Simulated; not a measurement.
# Vibrational modes of BaO

BaO in the hexagonal space group P6₃/mmc; a = 4.448 Å and c = 5.460 Å. Drawn are three of the zone-centre modes. The arrows give direction and relative size of each atom's displacement. Modes computed with LDA by linear response (a plane-wave cutoff of 420 eV and 9 × 9 × 6 k-points), at the computed lattice constants.

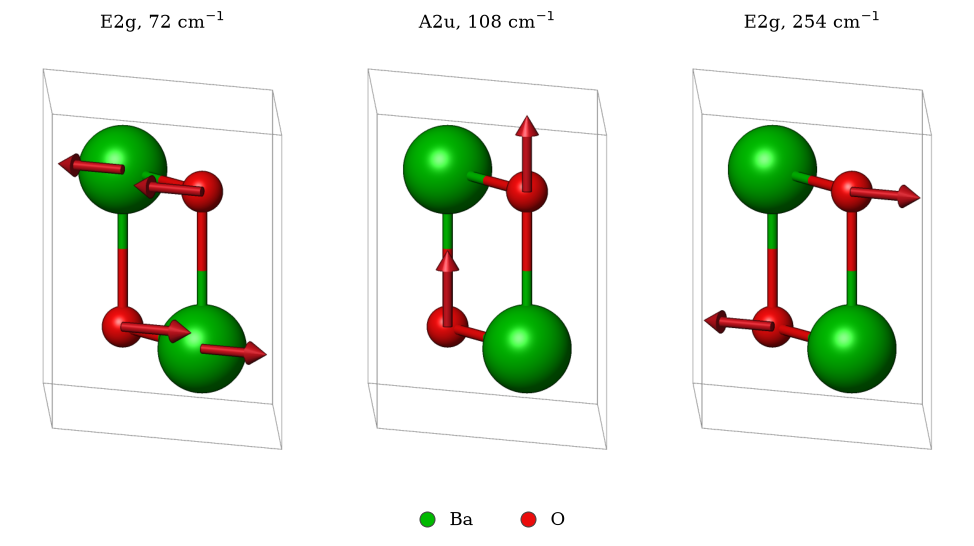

The E2g mode at 72 cm⁻¹ is twofold, so the motion can also point elsewhere; in it Ba has 88 % of the kinetic energy. It absorbs no infrared light. The A2u mode at 108 cm⁻¹: O has 90 % of the kinetic energy. It absorbs infrared light. The E2g mode at 254 cm⁻¹ is twofold, so the motion can also point elsewhere; in it O has 88 % of the kinetic energy. It absorbs no infrared light. The electric field that a polar vibration sets up near the zone centre splits off a longitudinal mode at a higher frequency, which isn't drawn here.

BaO normally takes another structure (Fm3̄m).

The run (DFPT phonons, LDA, BaO, 4 atoms, k-mesh 9×9×6, cutoff 420 eV) took 2 min on 2 threads of Arm Neoverse V2, shared host.
